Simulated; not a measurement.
# Magnetic order in a calculation of CrSbO₄

CrSbO₄ in the tetragonal space group I4̄m2. Collinear spins, LDA+U. Arrows show the moments; their direction in space is only a way to draw them. Other atoms are drawn small. Thin lines mark a cell that repeats in the calculation.

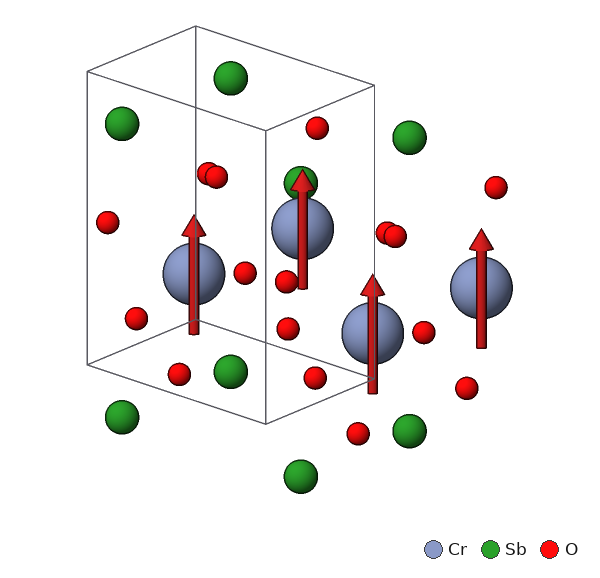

The Cr atoms carry 2.49 μB each, as the program attributes them to the atoms. The cell that ran holds one such atom, so the moments of all Cr atoms are parallel by construction. Whether this order is the lowest in energy takes runs of other orders to tell.

Measured cost: 16 s on 4 threads of Arm Neoverse V1, shared host (SCF, LDA+U, spin-polarised, CrSbO4, 6 atoms, k-mesh 8×8×8, cutoff 420 eV).
